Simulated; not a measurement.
# Charge state 0 of Se_P in BP (F-43m), part 2 of 2

Aim: the structure, spin and electronic states of Se_P in BP (F-43m) with charge 0. The model is a cell of 54 host atoms with 1 P taken out and 1 Se put in.

Plane-wave PAW DFT, r2SCAN; relaxation and single points of a defect supercell.

So far: Set-up; Geometry, r2SCAN.

## (2) Geometry, r2SCAN (continued)

Level of this step: plane-wave PAW DFT, r2SCAN; relaxation of all atoms of a defect supercell; PAW set soft_1.

Relaxation path:

| step | energy less that of the first step (eV) | largest force component (eV/Å) |
| --- | --- | --- |
| 1 | 0.0000 | 2.0946 |
| 2 | -1.2890 | 0.9784 |
| 3 | -1.6362 | 0.0861 |
| 4 | -1.6347 | 0.1187 |
| 5 | -1.6376 | 0.0162 |

Relaxation step 4 was tried and not accepted.

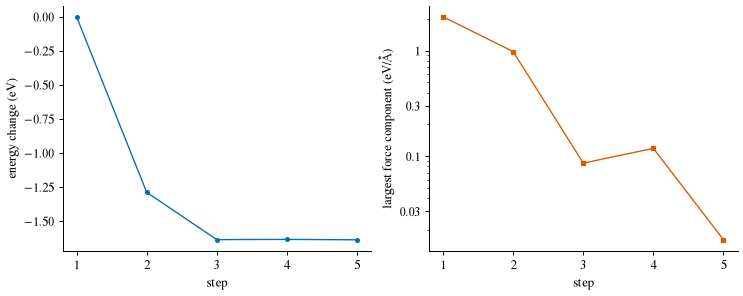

Energy and largest force along the relaxation.

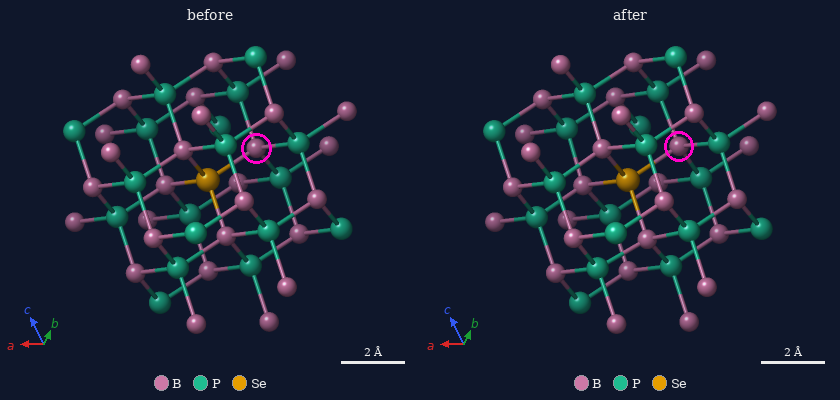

Before and after: the atoms that start within 5 Å of the centre. B17, which moves most, is ringed if it is among them.

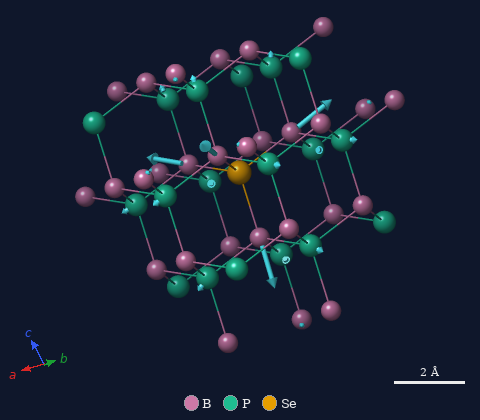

Displacements in the relaxation from the typed sites near the centre, exaggerated, the mean shift taken out; the longest in the cell stands for 0.11 Å.

The atoms that moved most (Å, from the sites as typed, ahead of the random displacement, the mean shift of all atoms taken out):

```csv
atom,dx,dy,dz,length
B17,0.071,-0.062,-0.062,0.113
B29,-0.062,0.071,-0.062,0.113
B33,-0.062,-0.062,0.071,0.113
B35,0.059,0.059,0.059,0.103
P4,-0.013,-0.007,-0.013,0.020
P46,-0.007,-0.013,-0.013,0.020
P8,-0.013,-0.013,-0.007,0.020
P6,0.006,0.012,-0.013,0.019
```

The largest force component ends at 0.0162 eV/Å, within the tolerance of 0.02 eV/Å. The energy fell by 1.64 eV, counted from the randomly displaced start.

Neighbours of Se10 at the end:

```
atom  distance (Å)
 B35         2.072
 B33         2.075
 B17         2.076
 B29         2.076
  P8         3.222
 P46         3.223
  P4         3.223
 P14         3.224
 P26         3.225
 P52         3.225
 P22         3.226
 P16         3.226
 P48         3.226
 P28         3.226
  P6         3.226
 P12         3.227
```

## (3) Levels and charges at this geometry

This run also reports how far each state near the gap is spread, and the spin density at the nuclei.

q0_M1.point/input.yaml reads:

```yaml
crystal:
  checkpoint: "../q0_M1.relax.run"
  host: checkpoint
basis:
  ecutwfc: 500
  xc_grid: 2
hamiltonian:
  xc: r2scan
  pseudopotentials: { kind: paw, paw: { folder: soft_1 } }
kpoints:
  mp_grid: { grid: [2, 2, 2], shift: [0.5, 0.5, 0.5] }
magnetization:
  spin_polarized: true
  initial_magnetization: 1
  spin_locking: { lock_magnetization: hard }
scf:
  occupations: { method: fixed }
  max_iter: 60
output:
  forces: true
  eigenvalues: true
  charged_corrections:
    epsilon: 9.31
    static_epsilon: 9.42
    defect_position: [0.25, 0.583333, 0.583333]
  eigenstates: { localisation: true }
  populations: true
  efg: {}
  band_densities: [{ bands: [v1, v1] }, { bands: [c1, c1] }]
  write_density: true
  write_potential: true
  volumetric_format: npy
checkpoint:
  read: "../q0_M1.relax.run"
  write: "../q0_M1.point.run"
  compress: false
  write_wavefunctions: false
  write_every: 100000
```

Launch:

```
> dft run input.yaml --threads 4 --pin off --max-ram 7536MiB --backend cpu --events-out ev --progress --plain --runs-dir out
```

Numbers of over 12 decimals in the logs are rounded to 6 here.

The program printed:

```text
[...]
crystal.checkpoint: the structure is that of <dir>, a `relax` run, at its step 5: its result, under r2scan at a charge of 0 e; 54 atoms read, 0 with a starting moment; crystal.structure_sha256 for this input is
[...]
Crystal: 54 atoms, lattice volume = 630.129 Å³
Basis set: ecut = 500 eV, 16049 PW (Γ), exchange–correlation on 144×144×144 points (8 copies of the dense FFT grid, shifted against one another)
Bands: 168, of which v1, the nominal top of the filled ones, is band 114 counted from 1 (113 counted from 0)
Symmetry: 1 space group operations
[...]
k-points: 4 of 8 (time reversal used)
[...]
Stability of the state it starts from, as read at its close in the collinear treatment: not read, because the mixer in use, unlike msr1, does not test its closes by its own steps (another_mixer); its run was given moments
Starting moments: Σ|m| = 1 μB on 54 of 54 sites; this step starts from the density that it was given
[...]
SCF iter   1: F=—  HF=-29466.923928 eV  |F-HF|=—  |Δ(HF+E_count)|=         —  Δρ=7.52e-7 (↑7.52e-7 ↓7.39e-7)  dr2=9.77e-9  dr2_τ=4.03e-11  dr2_m=1.59e-11  M=1.000 μB ∫|m|=1.019 μB  β_m=1.20  ethr=1.36e-11  ⟨swp⟩=3.0  Hψ=3178  notcnv=0
[...]
SCF iter   2: F=-29466.923928 eV  HF=-29466.923928 eV  |F-HF|=4.31e-9  |Δ(HF+E_count)|=   3.97e-9  Δρ=5.89e-7 (↑5.85e-7 ↓5.89e-7)  dr2=5.91e-9  dr2_τ=2.37e-11  dr2_m=1.45e-12  M=1.000 μB ∫|m|=1.019 μB  ethr=4.30e-12  ⟨swp⟩=7.5  Hψ=6204  notcnv=0
SCF 1 converged in 2 iterations: F = -29466.923928 eV  dr2 = 5.91e-9
[...]
this state was not tested for a lower state beside it, because the mixer in use, unlike msr1, does not test its closes by its own steps (another_mixer; see scf.mixing.algorithm and scf.lower_state_search)
SCF converged after 2 iterations
Magnetization: 1.0000 μB (114.0000 up, 113.0000 down)
Absolute magnetization: 1.0197 μB (∫|ρ↑−ρ↓|, with the PAW one-centre terms)
[...]
Per-site moments (μB) at R_I (Å): [(0.00418851, 0.808811), (0.00413374, 0.809661), (0.00571509, 0.809027), [... 51 left out ...]
Free energy (F): -29466.923928 eV
[...]
Internal energy: -29466.923928 eV  (E = F + TS)
E sigma→0 (E₀):  -29466.923928 eV
Fermi energy:    10.986964 (↑ 10.986964, ↓ 9.097865) eV
[...]
--- Forces (eV/Å), atoms counted from 1 ---
  atom   1  B     -0.00102584    -0.00062962     0.00034284
  atom   2  P     -0.00176668    -0.00148436     0.00246873
  [... 1 atom left out ...]
  atom   4  P      0.00387294     0.00195886     0.00646987
  [... 3 atoms left out ...]
  atom   8  P     -0.00280185     0.00361905     0.00140536
  [... 1 atom left out ...]
  atom  10  Se     0.00196913     0.00801005    -0.01620953
  [... 3 atoms left out ...]
  atom  14  P      0.00034253    -0.00310444     0.00629181
  [... 2 atoms left out ...]
  atom  17  B     -0.00186300    -0.00160248    -0.00252926
  [... 4 atoms left out ...]
  atom  22  P      0.00216101     0.00064735    -0.00238905
  [... 3 atoms left out ...]
  atom  26  P     -0.00477601     0.00067337     0.00112217
  [... 2 atoms left out ...]
  atom  29  B     -0.00020374    -0.00121610    -0.00397986
  [... 3 atoms left out ...]
  atom  33  B     -0.00397275    -0.00619985     0.00009029
  [... 1 atom left out ...]
  atom  35  B      0.00119591     0.00193835     0.00344873
  [... 19 atoms left out ...]
  max |Σ_I F_I| component: 5.44e-3 eV/Å
--- PAW observables at the nuclei: V_zz in 10²¹ V/m², potentials from the cell's mean, atoms counted from 1 ---
  [... 6 lines on atoms farther from the defect left out ...]
  atom   4  P  V_zz =    +0.903972   η = 0.2043   by run symmetry: allowed
            electrostatic potential = -1495.245414 V   contact ρ = 16084.021397 e/Å³   contact ρ_s (e/Å³): all electrons +0.110647, valence +0.109783
  [... 6 lines on atoms farther from the defect left out ...]
  atom   8  P  V_zz =    +0.905309   η = 0.2020   by run symmetry: allowed
[...]
atom  10  Se V_zz =    +0.405050   η = 0.0210   by run symmetry: allowed
[...]
atom  14  P  V_zz =    +0.642079   η = 0.7094   by run symmetry: allowed
[...]
atom  17  B  V_zz =    +1.436808   η = 0.0670   by run symmetry: allowed
[...]
atom  22  P  V_zz =    +0.643081   η = 0.7078   by run symmetry: allowed
[...]
atom  26  P  V_zz =    +0.644384   η = 0.7054   by run symmetry: allowed
[...]
atom  29  B  V_zz =    +1.437140   η = 0.0668   by run symmetry: allowed
[...]
atom  33  B  V_zz =    +1.434322   η = 0.0676   by run symmetry: allowed
[...]
atom  35  B  V_zz =    +1.481537   η = 0.0005   by run symmetry: allowed
[...]
--- Band table (eV; the first three rows and the last of 8) ---
[...]
[... further k-points left out ...]
--- Löwdin populations: 54 sites ---
  site symbol       q [e]    m [muB]
     0      B      3.6410     0.0123
     1      P      4.2995     0.0127
  [... 1 atom left out ...]
     3      P      4.3003     0.0120
  [... 3 atoms left out ...]
     7      P      4.3001     0.0120
  [... 1 atom left out ...]
     9     Se     15.2387     0.0258
  [... 3 atoms left out ...]
    13      P      4.2956     0.0124
  [... 2 atoms left out ...]
    16      B      3.5842     0.0431
  [... 4 atoms left out ...]
    21      P      4.2958     0.0124
  [... 3 atoms left out ...]
    25      P      4.2956     0.0124
  [... 2 atoms left out ...]
    28      B      3.5840     0.0431
  [... 3 atoms left out ...]
    32      B      3.5846     0.0428
  [... 1 atom left out ...]
    34      B      3.5810     0.0281
  [... 19 atoms left out ...]
  spilling = 0.008358 (of n_electrons = 227.000000)
--- Band densities, each state counted as filled ---
  window                                       electrons  max residual (eV)  cut levels
  bands: [v1, v1]                    1.000000 + 1.000000             1.9e-5           0
  bands: [c1, c1]                    1.000000 + 1.000000             2.7e-5           2
```

Run time: 54 s. Hardware: 4 threads of Arm Neoverse V2, shared host; peak memory 3.1 GiB; 3.5 min of CPU time.

From eigenstates.tsv, first k-point; energies on the run's zero. The participation number counts the atoms that a state is spread over, of 54; bands count from 0.

| spin | band | energy (eV) | occupation | participation | largest share on | share |
| --- | --- | --- | --- | --- | --- | --- |
| down | 107 | 7.795 | 1.00 | 46.6 | B13 | 0.03 |
| down | 108 | 8.142 | 1.00 | 53.0 | B15 | 0.02 |
| down | 109 | 8.142 | 1.00 | 53.0 | B11 | 0.02 |
| down | 110 | 8.345 | 1.00 | 52.2 | B9 | 0.03 |
| down | 111 | 9.098 | 1.00 | 52.7 | B9 | 0.02 |
| down | 112 | 9.098 | 1.00 | 52.7 | B9 | 0.02 |
| down | 113 | 11.013 | 0.00 | 43.8 | B17 | 0.05 |
| down | 114 | 11.182 | 0.00 | 53.0 | Se10 | 0.03 |
| down | 115 | 11.183 | 0.00 | 53.0 | Se10 | 0.03 |
| down | 116 | 11.396 | 0.00 | 44.4 | Se10 | 0.06 |
| down | 117 | 11.526 | 0.00 | 50.6 | B29 | 0.03 |
| up | 108 | 8.129 | 1.00 | 53.0 | B15 | 0.02 |
| up | 109 | 8.130 | 1.00 | 53.0 | B11 | 0.02 |
| up | 110 | 8.321 | 1.00 | 52.1 | B9 | 0.03 |
| up | 111 | 9.085 | 1.00 | 52.7 | B9 | 0.02 |
| up | 112 | 9.085 | 1.00 | 52.7 | B9 | 0.02 |
| up | 113 | 10.921 | 1.00 | 41.1 | Se10 | 0.05 |
| up | 114 | 11.137 | 0.00 | 52.6 | Se10 | 0.03 |
| up | 115 | 11.138 | 0.00 | 52.7 | Se10 | 0.03 |
| up | 116 | 11.333 | 0.00 | 44.7 | Se10 | 0.06 |
| up | 117 | 11.479 | 0.00 | 50.1 | B29 | 0.03 |
| up | 118 | 11.480 | 0.00 | 50.1 | B33 | 0.04 |

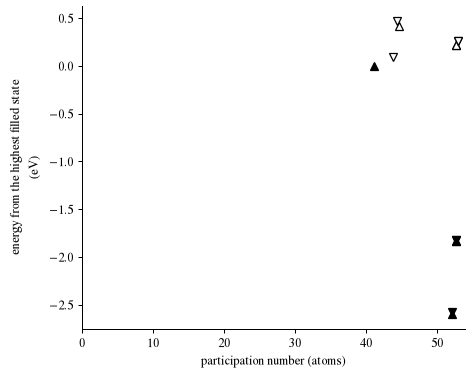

States next to the filling edge at the first k-point: energy against spread. Filled marks are occupied, open marks empty; triangles up and down are the spins.

Under r2SCAN at the first k-point of a 2×2×2 shifted mesh, the highest filled state is spin up, spread over 41 of 54 atoms, and the lowest empty one, 0.09 eV above it, is spin down, spread over 44 of 54 atoms.

Valence electrons by atom (Löwdin), nearest atoms first, with the excess over far atoms of the same element, which can also hold differences between inequivalent host sites (the log counts sites from 0):

```
atom  distance from the centre (Å)  electrons  excess
Se10                          0.01     15.239       -
 B33                          2.07      3.585  -0.056
 B35                          2.07      3.581  -0.060
 B29                          2.08      3.584  -0.057
 B17                          2.08      3.584  -0.057
  P8                          3.22      4.300   0.001
 P26                          3.22      4.296  -0.004
 P14                          3.22      4.296  -0.004
```

The atoms' spheres hold 0.29 of the 1 μB, none over 0.02 μB.

Isotropic hyperfine couplings from the contact spin densities (Fermi contact term with core polarisation, no dipolar part), the largest:

```csv
atom,isotope,distance from the centre (Å),contact spin density (e/Å³),A (MHz)
Se10,77Se,0.01,3.80,481.8
P36,31P,5.55,0.209,56.1
P38,31P,5.55,0.185,49.6
B9,11B,5.89,0.180,38.3
P50,31P,4.54,0.142,38.2
P20,31P,4.53,0.142,38.2
P42,31P,4.54,0.142,38.2
P54,31P,4.55,0.131,35.2
P24,31P,4.54,0.131,35.2
P32,31P,4.54,0.131,35.2
```

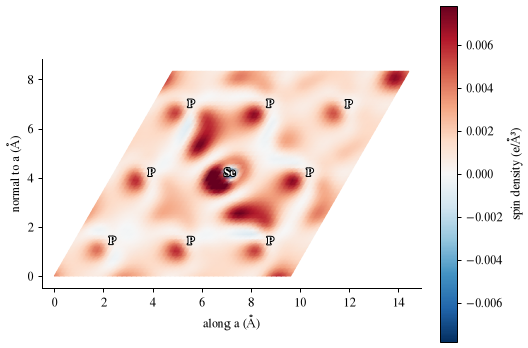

Spin density in the ac plane at fractional y = 0.583, through the centre, with atoms of P and Se within 0.45 Å of it.

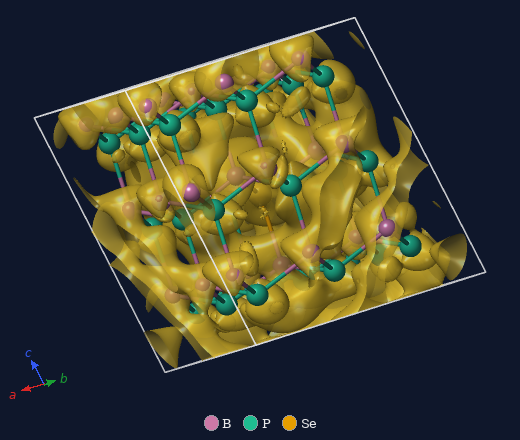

Surfaces of spin density = ±0.0023 e/Å³, which hold about 50 % of the integral of its size. The two colours are the two signs.

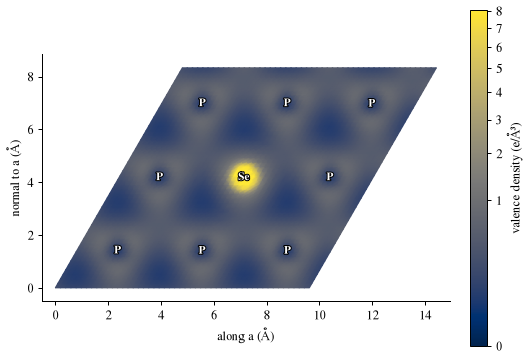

Valence density in the ac plane at fractional y = 0.583, through the centre, with atoms of P and Se within 0.45 Å of it. It is the smooth field of the valence electrons, not physical close to the nuclei. The colour scale is stretched toward low values.

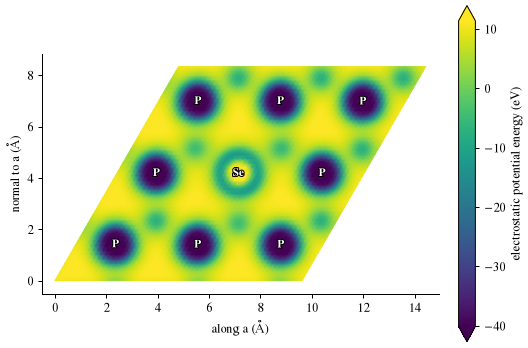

Electrostatic potential energy in the ac plane at fractional y = 0.583, through the centre, with atoms of P and Se within 0.45 Å of it. With pseudopotentials it is smooth inside the atoms' cores, unlike the true potential.

From the caveats of place-levels on the r2SCAN run of this state at a 2×2×2 shifted mesh, each cut to its opening words:

- charge 0 (1 μB): its alignment with the host at atomic sites is doubtful: the mean over the far sites moves by -0.0575 eV from their farther parts to their nearer, more than [...]
- charge 0 (1 μB): flagged: stability check not made

## (4) Results

```
charge                                                                 : 0
total moment                                                           : 1.00 μB, locked in the input
energy gained in the first finished relaxation of this state as set up : 1.64 eV, from the randomly displaced start
largest displacement from the ideal sites                              : 0.11 Å
neighbours of Se10                                                     : B 2.07, B 2.07, B 2.08, B 2.08, P 3.22, P 3.22, P 3.22, P 3.22, P 3.22, P 3.23, P 3.23, P 3.23, P 3.23, P 3.23 Å
move of Se10 off its site                                              : 0.00 Å
highest filled state at the first k-point                              : spin up, spread over 41 of 54 atoms
lowest empty state at the first k-point                                : 0.09 eV above it, spin down, spread over 44 of 54 atoms
```

**Reading.** At charge 0 the cell relaxes by 1.64 eV from its start (a figure that depends in part on that start) in its first finished relaxation; after the last one (r2SCAN) atoms stand up to 0.11 Å from the ideal sites; at the first k-point the highest filled state is spread over 41 of 54 atoms and the lowest empty one lies 0.09 eV above it. place-levels (r2SCAN) holds charge 0 at 1 μB, and puts (+1/0) at 1.38 eV and (0/−1) at 1.44 eV (with band filling) above the valence top, with a gap of 1.41 eV. The energy fell by 1.638 eV from the randomly displaced start; against the sites as typed, B17 ends farthest off, by 0.11 Å, once the mean shift is taken out. Under r2SCAN the spin or a carrier reads as spread out; as far as it is, those hyperfine couplings shrink as the cell grows and aren't those of a centre alone. Keep in mind: r2SCAN makes the gap too small and tends to spread out bound carriers.

[Logs are printed without paths, hosts, clocks, repeated set-up lines and the standing remarks that a program may print on its own settings, such as how far it seeks lower states.]

[Hosts, paths, dates, database ids (printed as entryN), source tags and the programs' standing remarks are cut or masked in the printed files.]

[A defect's name tells the site on which it was built; relaxed atoms can leave that site.]

[For some hosts the program warned that the k-mesh of the response run may be too coarse for force constants and the static dielectric constant; such warnings are not shown here.]
